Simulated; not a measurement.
# In2S3 (R-3c): the gap up the ladder of methods

What gap does each level of theory give for In2S3 (R-3c), and in what time?

Calculated with an electronic-structure code; density functionals, hybrids and G0W0, plane waves, PAW.

### Step 1. Starting point

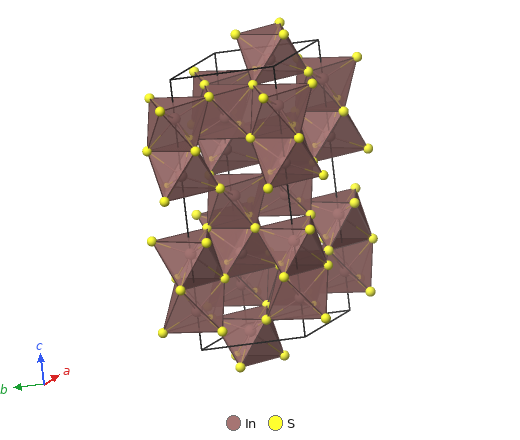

Start, viewed from a free direction; indium brown, sulfur yellow. This picture shows the conventional cell, with its axes. Some periodic images of atoms are drawn too.

As a file:

```cif
data_structure
_symmetry_space_group_name_H-M 'R-3c:H'
_symmetry_Int_Tables_number 167
_cell_length_a 6.5610
_cell_length_b 6.5610
_cell_length_c 17.5700
_cell_angle_alpha 90.000
_cell_angle_beta 90.000
_cell_angle_gamma 120.000
_cell_volume 655.00
loop_
_atom_site_label
_atom_site_type_symbol
_atom_site_symmetry_multiplicity
_atom_site_Wyckoff_symbol
_atom_site_fract_x
_atom_site_fract_y
_atom_site_fract_z
_atom_site_occupancy
In1 In 12 c 0.66667 0.33333 0.18882 1
S1 S 18 e 0.63044 0.66667 0.41667 1
```

Geometry: measured cell, ions relaxed with PBEsol. The runs that relaxed it are not among those shown. The default PAW set here is soft_2. Its files were made with PBE.

### Step 2. LDA on the 4×4×4 mesh

This step: DFT, LDA, plane waves, PAW.

Contents of input.yaml:

```yaml
crystal:
  lattice:
    - [3.2805, 1.8939975581, 5.8566666667]
    - [-3.2805, 1.8939975581, 5.8566666667]
    - [0.0, -3.7879951162, 5.8566666667]
  atoms:
    - { symbol: In, position: [0.3554877276, 0.3554877276, 0.3554877276] }
    - { symbol: In, position: [0.1445122724, 0.1445122724, 0.1445122724] }
    - { symbol: In, position: [0.6445122724, 0.6445122724, 0.6445122724] }
    - { symbol: In, position: [0.8554877276, 0.8554877276, 0.8554877276] }
    - { symbol: S, position: [0.5471086967, 0.9528913033, 0.25] }
    - { symbol: S, position: [0.25, 0.5471086967, 0.9528913033] }
    - { symbol: S, position: [0.9528913033, 0.25, 0.5471086967] }
    - { symbol: S, position: [0.4528913033, 0.0471086967, 0.75] }
    - { symbol: S, position: [0.75, 0.4528913033, 0.0471086967] }
    - { symbol: S, position: [0.0471086967, 0.75, 0.4528913033] }
kpoints:
  mp_grid: { grid: [4, 4, 4] }
  band_path:
    path:
      - [0.0, 0.0, 0.0]
      - [0.5, 0.5, 0.5]
      - [0.76361186, 0.23638814, 0.5]
      - [0.5, -0.23638814, 0.23638814]
      - [0.5, 0.0, 0.0]
      - [0.36819407, -0.36819407, 0.0]
      - [0.63180593, 0.0, 0.36819407]
      - [0.5, 0.0, 0.5]
      - [0.184097035, -0.184097035, 0.0]
    npoints: 1
hamiltonian:
  xc: lda
scf:
  occupations: { method: fixed }
  n_extra_bands: 7
output:
  eigenvalues: true
```

Run with:

```console
$ dft run input.yaml --threads 3 --pin off --max-ram 92160MiB --backend cuda --events-out ev --progress --plain --runs-dir out --devices 1 --max-vram 13GiB
```

Numbers of over 12 decimals in the logs are rounded to 6 here.

What it wrote:

```text
scf.n_extra_bands = 7 over 44 filled bands (N_el = 88.0): the run solves 51 bands
GPUs: using 1 of 1 available (devices: 1).
Engine: dft, x86_64-unknown-linux-gnu
Pseudopotentials: kind: paw
Pseudopotential: In, paw, valence charge 13, recommended cutoff 420 eV (normal), In.paw
Pseudopotential: S, paw, valence charge 6, recommended cutoff 420 eV (normal), S.paw
Functional definition: SPW92
  exchange = slater_x
  correlation = pw_c
device memory: the entry about to start is reckoned to put 5.5 GiB on a device that reports 57.6 GiB free (of which the cap on the GPU budget leaves the run 13.0 GiB)
GPU FFT provider: cuFFT
GPU libraries: cuBLAS 13.8.2, cuFFT 12.4.0, cuSOLVER 12.3.4
Crystal: 10 atoms, lattice volume = 218.334 Å³
Basis set: ecut = 420 eV, 4243 PW (Γ)
Bands: 51, of which v1, the nominal top of the filled ones, is band 44 counted from 1 (43 counted from 0)
Symmetry: 12 space group operations
Space group: R-3c (ITA 167), of the structure as read, at distance tolerance 6.0e-5 Å
k-points: 13 of 64
Non-local potential: In, projectors of the file, l = 0: 2, l = 1: 2, l = 2: 2, l = 3: 2
Non-local potential: S, projectors of the file, l = 0: 2, l = 1: 2, l = 2: 2
PAW form: soft (Blöchl's): semilocal exchange-correlation on the pseudo side does not see the compensation charge
PAW frozen core: In, regenerated for the run's functional, and the local potential with it (the file was generated under x = pbe(κ = 0.804, μ = 0.219515), c = pbe(β = 0.066725))
PAW frozen core: S, regenerated for the run's functional, and the local potential with it (the file was generated under x = pbe(κ = 0.804, μ = 0.219515), c = pbe(β = 0.066725))
PAW one-centre angular grid: In, 590 points (default); XC on 64 Gauss nodes
PAW one-centre angular grid: S, 110 points (default); XC on 64 Gauss nodes
Initial density: superposition of atomic densities (neutral atoms: chi_scale 0, normalization atom), corrected by the library's trained network
Initial wavefunctions: pseudopotential atomic-orbital guess
GPU buffer pool allocated for 110592 grid points (all kernels)
GPU transforms: local potential and band sums: pruned to the plane-wave sphere, on 48×48×48
Functional: x = slater, c = lda
SCF iter   1: F=—  HF=-27051.612093 eV  |F-HF|=—  |Δ(HF+E_count)|=         —  Δρ=8.65e-3  dr2=1.42e-1  ethr=1.77e-3  ⟨swp⟩=5.1  Hψ=2077  notcnv=0  defer=63
preconditioner: auto → Resta (q_TF=auto, 2.345 Å⁻¹)  ε∞=4.6  [insulator: Δε(μ)=0.315 eV  Ē_g=12.502 eV  n_scr=58 (ndim 8)  ℏωp=23.6 eV  f_vac=0.018  ε∞_Penn≈4.6]
SCF iter   2: F=—  HF=-27051.573182 eV  |F-HF|=—  |Δ(HF+E_count)|=   3.89e-2  Δρ=3.90e-3  dr2=2.74e-2  ethr=1.62e-4  ⟨swp⟩=3.0  Hψ=1364  notcnv=0  defer=65
SCF iter   3: F=—  HF=-27051.564272 eV  |F-HF|=—  |Δ(HF+E_count)|=   8.91e-3  Δρ=6.19e-4  dr2=6.03e-4  ethr=3.11e-5  ⟨swp⟩=3.0  Hψ=1226  notcnv=0  defer=65
SCF iter   4: F=—  HF=-27051.564262 eV  |F-HF|=—  |Δ(HF+E_count)|=   9.18e-6  Δρ=6.78e-5  dr2=1.21e-5  ethr=6.85e-7  ⟨swp⟩=2.8  Hψ=948  notcnv=0  defer=65
SCF iter   5: F=—  HF=-27051.564358 eV  |F-HF|=—  |Δ(HF+E_count)|=   9.53e-5  Δρ=2.74e-5  dr2=2.00e-6  ethr=1.37e-8  ⟨swp⟩=2.0  Hψ=1171  notcnv=0  defer=40
SCF iter   6: F=—  HF=-27051.564358 eV  |F-HF|=—  |Δ(HF+E_count)|=   2.56e-7  Δρ=6.21e-6  dr2=1.55e-7  ethr=2.27e-9  ⟨swp⟩=2.0  Hψ=1156  notcnv=0  defer=40
SCF iter   7: F=-27051.564358 eV  HF=-27051.564358 eV  |F-HF|=1.17e-9  |Δ(HF+E_count)|=   5.05e-8  Δρ=1.19e-6  dr2=5.47e-9  ethr=1.14e-10  ⟨swp⟩=10.5  Hψ=2364  notcnv=0
SCF 1 converged in 7 iterations: F = -27051.564358 eV  dr2 = 5.47e-9
[...]
device memory: the entry about to start is reckoned to put 3.8 GiB on a device that reports 51.0 GiB free (of which the cap on the GPU budget leaves the run 13.0 GiB)
NSCF: frozen V_eff on 9 k-points
SCF converged after 7 iterations
Free energy (F): -27051.564358 eV
Harris-Foulkes:  -27051.564358 eV  (|F-HF|=1.17e-9)
Internal energy: -27051.564358 eV  (E = F + TS)
E sigma→0 (E₀):  -27051.564358 eV
Fermi energy:    6.796052 eV
--- Per-component energies (eV) ---
  E_band       = -172.684607
  E_kinetic    = 1621.689468
  E_local      = -5767.539038  (includes V_loc(G=0)·N_el)
  E_nonlocal   = 1665.136591
  E_hartree    = 2249.865252
  E_xc         = -1428.287495
  E_vxc        = -927.356117  (∫ρ·V_xc dr)
  E_paw        = -19486.470117  (= ΣΔE_a)
  E_vpaw       = -1264.348424  (= ΣTr[D̂ρ^β])
  E_aug_tail   = 0.000112  (compensation charges beyond the density's cutoff)
  E_ewald      = -5908.016460
  E_core_change = 2.057331  (= ΣΔE_core)
  E_smearing   = -0.000000  (= −TS)
  E_closure    = -0.000000  (closes the sum)
  Σ components = -27051.564358   (vs F -27051.564358, Δ=0.00e0)
--- Band table (eV; the first three rows and the last of 13) ---
  k-point 0: bands = [... 40 lower, 6.5820, 6.5820, 6.6279, 6.6279, 7.1983, 9.1907, 9.6107, 11.7313, ... 3 higher]
  k-point 1: bands = [... 40 lower, 6.1975, 6.1986, 6.6563, 6.7961, 8.7666, 9.1042, 9.9407, 10.7356, ... 3 higher]
  k-point 2: bands = [... 40 lower, 5.8659, 5.8659, 6.6745, 6.6745, 9.0258, 9.0258, 9.9253, 9.9253, ... 3 higher]
  k-point 12: bands = [... 40 lower, 6.5639, 6.5639, 6.5639, 6.5639, 8.9333, 8.9333, 10.1917, 10.1917, ... 3 higher]
```

The job ended after 7.9 s (1 × NVIDIA H100 80GB HBM3 (shared by 6 runs) with 3 threads of AMD EPYC 7R13 (Zen 3), shared host; peak memory 0.9 GiB).

In the SCF lines HF is the Harris–Foulkes energy and dr2 the Hartree energy of the density residual, in eV; the loop may stop once dr2 is under the threshold and the program's other checks hold. Hψ counts applications of the Hamiltonian.

This step gave:

| Quantity | Value |
| --- | --- |
| gap | 0.3343 eV |
| valence top at | k = (0.184, -0.184, 0.000) |
| conduction bottom at | Γ |
| least direct gap | 0.5703 eV |

Over mesh and listed points the gap is 0.334 eV, from k = (0.184, -0.184, 0.000) to k = Γ. The least direct gap found is 0.570 eV, at k = Γ. On the 4×4×4 mesh alone the same run gives 0.402 eV, so that mesh misses an edge of LDA: 0.402 − 0.334 = +0.068 eV.

### Step 3. PBEsol on the 4×4×4 mesh

Levels along a band path and on the mesh show where this functional puts the band edges.

This step: DFT, PBEsol, plane waves, PAW.

input.yaml, as its differences from that of step 2:

```diff
@@ -20,16 +20,10 @@
     path:
-      - [0.0, 0.0, 0.0]
-      - [0.5, 0.5, 0.5]
-      - [0.76361186, 0.23638814, 0.5]
-      - [0.5, -0.23638814, 0.23638814]
-      - [0.5, 0.0, 0.0]
-      - [0.36819407, -0.36819407, 0.0]
-      - [0.63180593, 0.0, 0.36819407]
-      - [0.5, 0.0, 0.5]
-      - [0.184097035, -0.184097035, 0.0]
-    npoints: 1
+      - [[0.0, 0.0, 0.0], [0.5, 0.5, 0.5], [0.76361186, 0.23638814, 0.5]]
+      - [[0.5, -0.23638814, 0.23638814], [0.5, 0.0, 0.0], [0.0, 0.0, 0.0], [0.36819407, -0.36819407, 0.0]]
+      - [[0.63180593, 0.0, 0.36819407], [0.5, 0.0, 0.5], [0.0, 0.0, 0.0]]
+    npoints: 10
 hamiltonian:
-  xc: lda
+  xc: pbesol
 scf:
-  occupations: { method: fixed }
+  occupations: { method: fermi_dirac, width: 0.02 }
   n_extra_bands: 7
@@ -37 +31,5 @@
   eigenvalues: true
+  write_density: true
+  write_potential: true
+  elf: true
+  volumetric_format: npy
```

What it wrote:

```text
[...]
GPUs: using 1 of 1 available (devices: 1).
[...]
GPU FFT provider: cuFFT
GPU libraries: cuBLAS 13.8.2, cuFFT 12.4.0, cuSOLVER 12.3.4
Crystal: 10 atoms, lattice volume = 218.334 Å³
Basis set: ecut = 420 eV, 4243 PW (Γ)
Bands: 51, of which v1, the nominal top of the filled ones, is band 44 counted from 1 (43 counted from 0)
Symmetry: 12 space group operations
[...]
k-points: 13 of 64
[...]
GPU buffer pool allocated for 110592 grid points (all kernels)
[...]
SCF iter   1: F=—  HF=-27416.771005 eV  |F-HF|=—  |Δ(HF+E_count)|=         —  Δρ=5.52e-3  dr2=8.66e-2  ethr=1.77e-3  ⟨swp⟩=8.2  Hψ=2599  notcnv=0
[...]
SCF iter   7: F=-27416.745158 eV  HF=-27416.745158 eV  |F-HF|=6.97e-9  |Δ(HF+E_count)|=   1.16e-7  Δρ=1.30e-6  dr2=5.99e-9  ethr=1.14e-10  ⟨swp⟩=7.9  Hψ=1824  notcnv=0
SCF 1 converged in 7 iterations: F = -27416.745158 eV  dr2 = 5.99e-9
[...]
NSCF: frozen V_eff on 73 k-points
SCF converged after 7 iterations
Free energy (F): -27416.745158 eV
[...]
Internal energy: -27416.745158 eV  (E = F + TS)
E sigma→0 (E₀):  -27416.745158 eV
Entropy (-TS):   -0.000000 eV (-0.000 meV/atom)
Fermi energy:    7.252206 eV
[...]
--- Band table (eV; the first three rows and the last of 13) ---
  k-point 0: bands = [... 40 lower, 6.7340, 6.7340, 6.7829, 6.7829, 7.5091, 9.4150, 9.8498, 11.9439, ... 3 higher]
  k-point 1: bands = [... 40 lower, 6.3491, 6.3550, 6.8106, 6.9479, 9.0315, 9.3317, 10.1870, 10.9872, ... 3 higher]
  k-point 2: bands = [... 40 lower, 6.0271, 6.0271, 6.8279, 6.8279, 9.2685, 9.2685, 10.1824, 10.1824, ... 3 higher]
  k-point 12: bands = [... 40 lower, 6.7175, 6.7175, 6.7175, 6.7175, 9.1865, 9.1865, 10.4578, 10.4578, ... 3 higher]
```

The job ended after 12 s (1 × NVIDIA H100 80GB HBM3 (shared by 6 runs) with 3 threads; peak memory 0.95 GiB).

This step gave:

```yaml
filled_bands: 44
gap: 0.4931 eV
valence_top_at: k = (0.184, -0.184, 0.000)
conduction_bottom_at: Γ
least_direct_gap: 0.7262 eV
```

Over mesh and path the gap is 0.493 eV, from k = (0.184, -0.184, 0.000) to k = Γ. The least direct gap found is 0.726 eV, at k = Γ. PBEsol against LDA: 0.493 − 0.334 = +0.159 eV, with the same mesh, files and cutoff, and both edges at the same k points.

### Step 4. PBEsol+SOC on the 4×4×4 mesh

This run has two-component orbitals with spin-orbit coupling.

This step: DFT, PBEsol with spin-orbit coupling, plane waves, PAW.

input.yaml, the sections that differ from step 3:

```yaml
kpoints:
  mp_grid: { grid: [4, 4, 4] }
  band_path:
    path:
      - [0.0, 0.0, 0.0]
      - [0.5, 0.5, 0.5]
      - [0.76361186, 0.23638814, 0.5]
      - [0.5, -0.23638814, 0.23638814]
      - [0.5, 0.0, 0.0]
      - [0.36819407, -0.36819407, 0.0]
      - [0.63180593, 0.0, 0.36819407]
      - [0.5, 0.0, 0.5]
      - [0.184097035, -0.184097035, 0.0]
    npoints: 1
scf:
  occupations: { method: fermi_dirac, width: 0.02 }
  n_extra_bands: 14
magnetization:
  noncollinear: true
  spin_orbit: true
output:
  eigenvalues: true
# crystal, hamiltonian: as in step 3
```

What it wrote:

```text
[...]
GPUs: using 1 of 1 available (devices: 1).
[...]
non-collinear run that drives no moment, with spin-orbit: no starting moment large enough to seed its density (crystal.atoms[].spin), no starting occupations that ask for one, no magnetisation constraint and no magnetic field, so the semilocal B_xc is pinned to zero
[...]
GPU FFT provider: cuFFT
[...]
k-point 0: bands = [... 84 lower, 6.7754, 6.7754, 6.7940, 6.7940, 7.5117, 7.5117, 9.4109, 9.4109, ... 10 higher]
  k-point 1: bands = [... 84 lower, 6.8095, 6.8095, 6.9478, 6.9478, 9.0320, 9.0320, 9.3294, 9.3294, ... 10 higher]
  k-point 2: bands = [... 84 lower, 6.8272, 6.8272, 6.8272, 6.8272, 9.2676, 9.2676, 9.2676, 9.2676, ... 10 higher]
  k-point 12: bands = [... 84 lower, 6.7447, 6.7447, 6.7447, 6.7447, 9.1877, 9.1877, 9.1877, 9.1877, ... 10 higher]
[key lines of the parts left out:]
SCF converged after 9 iterations
Magnetization: |M| = 0.0000 μB,  M = (+0.0000, +0.0000, +0.0000) μB
Free energy (F): -27424.269079 eV
Fermi energy:    7.253437 eV
```

Wall time 8.1 s (1 × NVIDIA H100 80GB HBM3 (shared by 6 runs) with 3 threads); peak memory 1.1 GiB.

This step gave:

```yaml
gap: 0.4957 eV
valence_top_at: k = (0.184, -0.184, 0.000)
conduction_bottom_at: Γ
least_direct_gap: 0.7177 eV
```

Over mesh and listed points the gap is 0.496 eV, from k = (0.184, -0.184, 0.000) to k = Γ. The least direct gap found is 0.718 eV, at k = Γ. PBEsol+SOC against PBEsol: 0.496 − 0.493 = +0.003 eV, with the same mesh, set of files (read in its fully relativistic form for the spin-orbit run) and cutoff, and both edges at the same k points. The spin-orbit run sees mesh and listed points alone, so its gap is an upper bound: the coupling can move an edge off these points, and the change over the zone, its sign included where it is small, is not known.

### Step 5. HSE06 on the 4×4×4 mesh

HSE06 mixes in a quarter of exact exchange at short range.

This step: DFT, HSE06, plane waves, PAW.

input.yaml, as its differences from that of step 4:

```diff
@@ -31,10 +31,11 @@
 hamiltonian:
-  xc: pbesol
+  xc: hse06
 scf:
-  occupations: { method: fermi_dirac, width: 0.02 }
-  n_extra_bands: 14
-magnetization:
-  noncollinear: true
-  spin_orbit: true
+  occupations: { method: fixed }
+  n_extra_bands: 7
 output:
   eigenvalues: true
+  write_density: true
+  write_potential: true
+  elf: true
+  volumetric_format: npy
```

What it wrote:

```text
[...]
GPUs: using 1 of 1 available (devices: 1).
[...]
davidson cushion auto → on  (no smearing: the cushion is to keep the highest requested band from converging to the state above it; pin scf.eigensolver.cushion to override)
[...]
GPU FFT provider: cuFFT
GPU libraries: cuBLAS 13.8.2, cuFFT 12.4.0, cuSOLVER 12.3.4
Crystal: 10 atoms, lattice volume = 218.334 Å³
Basis set: ecut = 420 eV, 4243 PW (Γ)
[...]
Fermi energy:    6.422099 eV
[...]
--- Band table (eV; the first three rows and the last of 13) ---
  k-point 0: bands = [... 40 lower, 6.2067, 6.2067, 6.2568, 6.2568, 8.0619, 9.8497, 10.4308, 12.5939, ... 3 higher]
  k-point 1: bands = [... 40 lower, 5.7960, 5.8393, 6.2846, 6.4219, 9.5255, 9.7678, 10.7798, 11.6480, ... 3 higher]
  k-point 2: bands = [... 40 lower, 5.4570, 5.4570, 6.3027, 6.3027, 9.7647, 9.7647, 10.7928, 10.7928, ... 3 higher]
  k-point 12: bands = [... 40 lower, 6.1807, 6.1807, 6.1807, 6.1807, 9.6976, 9.6976, 11.0801, 11.0801, ... 3 higher]
[key lines of the parts left out:]
Free energy (F): -27828.429121 eV
```

Wall time 66 s (1 × NVIDIA H100 80GB HBM3 (shared by 6 runs) with 3 threads); peak memory 1.8 GiB.

Numbers from this step:

- gap: 1.565 eV
- valence top at: k = (0.184, -0.184, 0.000)
- conduction bottom at: Γ
- least direct gap: 1.805 eV
- exact-exchange fraction: 0.25

Over mesh and listed points the gap is 1.565 eV, from k = (0.184, -0.184, 0.000) to k = Γ. The least direct gap found is 1.805 eV, at k = Γ. On the 4×4×4 mesh alone the same run gives 1.640 eV, so that mesh misses an edge of HSE06: 1.640 − 1.565 = +0.075 eV. HSE06 against PBEsol: 1.565 − 0.493 = +1.072 eV, with the same mesh, files and cutoff, and both edges at the same k points.

### Step 6. PBE0 on the 4×4×4 mesh

PBE0 mixes in a quarter of exact exchange at all distances.

This step: DFT, PBE0, plane waves, PAW.

input.yaml, as its differences from that of step 5:

```diff
@@ -31,3 +31,3 @@
 hamiltonian:
-  xc: hse06
+  xc: pbe0
 scf:
@@ -37,5 +37 @@
   eigenvalues: true
-  write_density: true
-  write_potential: true
-  elf: true
-  volumetric_format: npy
```

What it wrote:

```text
[...]
GPUs: using 1 of 1 available (devices: 1).
[...]
GPU FFT provider: cuFFT
GPU libraries: cuBLAS 13.8.2, cuFFT 12.4.0, cuSOLVER 12.3.4
Crystal: 10 atoms, lattice volume = 218.334 Å³
Basis set: ecut = 420 eV, 4243 PW (Γ)
Bands: 51, of which v1, the nominal top of the filled ones, is band 44 counted from 1 (43 counted from 0)
Symmetry: 12 space group operations
[...]
k-points: 13 of 64
[...]
Fermi energy:    6.057626 eV
[...]
--- Band table (eV; the first three rows and the last of 13) ---
  k-point 0: bands = [... 40 lower, 5.8445, 5.8445, 5.8893, 5.8893, 8.3319, 10.2037, 10.7609, 12.9435, ... 3 higher]
  k-point 1: bands = [... 40 lower, 5.4283, 5.4733, 5.9163, 6.0568, 9.8354, 10.1151, 11.1281, 12.0094, ... 3 higher]
  k-point 2: bands = [... 40 lower, 5.0805, 5.0805, 5.9343, 5.9343, 10.0983, 10.0983, 11.1434, 11.1434, ... 3 higher]
  k-point 12: bands = [... 40 lower, 5.8141, 5.8141, 5.8141, 5.8141, 10.0343, 10.0343, 11.4119, 11.4119, ... 3 higher]
[key lines of the parts left out:]
Free energy (F): -27826.788272 eV
```

Elapsed: 61 s, on 1 × NVIDIA H100 80GB HBM3 (shared by 6 runs) with 3 threads; peak memory 1.8 GiB; 2.1 min of CPU time.

This step gave:

```yaml
gap: 2.197 eV
valence_top_at: k = (0.184, -0.184, 0.000)
conduction_bottom_at: Γ
least_direct_gap: 2.443 eV
exact_exchange_fraction: 0.25
```

Over mesh and listed points the gap is 2.197 eV, from k = (0.184, -0.184, 0.000) to k = Γ. The least direct gap found is 2.443 eV, at k = Γ. On the 4×4×4 mesh alone the same run gives 2.274 eV, so that mesh misses an edge of PBE0: 2.274 − 2.197 = +0.077 eV. PBE0 against HSE06: 2.197 − 1.565 = +0.632 eV, with the same mesh, files and cutoff, and both edges at the same k points.

(Part 1 of 2 ends here.)

[Paths, hosts, dates, memory and timing lines, banners, echoed tables and standing remarks are left out of the program output.]

[Logs are printed without paths, hosts, clocks, repeated set-up lines and the standing remarks that a program may print on its own settings, such as how far it seeks lower states.]

[Runs of the session that timed out or met a known fault of the program may be left out.]

[Cells called generated may have been cut or substituted from an entry of the Crystallography Open Database or the Materials Project.]

[Hosts, paths, dates, database ids (printed as entryN), source tags and the programs' standing remarks are cut or masked in the printed files.]

[Where an RPA ε∞ is given, it is that of the G0W0 mesh and is not shown converged in it. Names of k-points follow the symmetry that the program found, which can be lower than the space group named. Band edges on a path are those of the sampled points; other points can move an edge, and change direct to indirect where valleys lie close.]

[Hybrid gaps are those of their k-mesh and are not shown converged in it.]
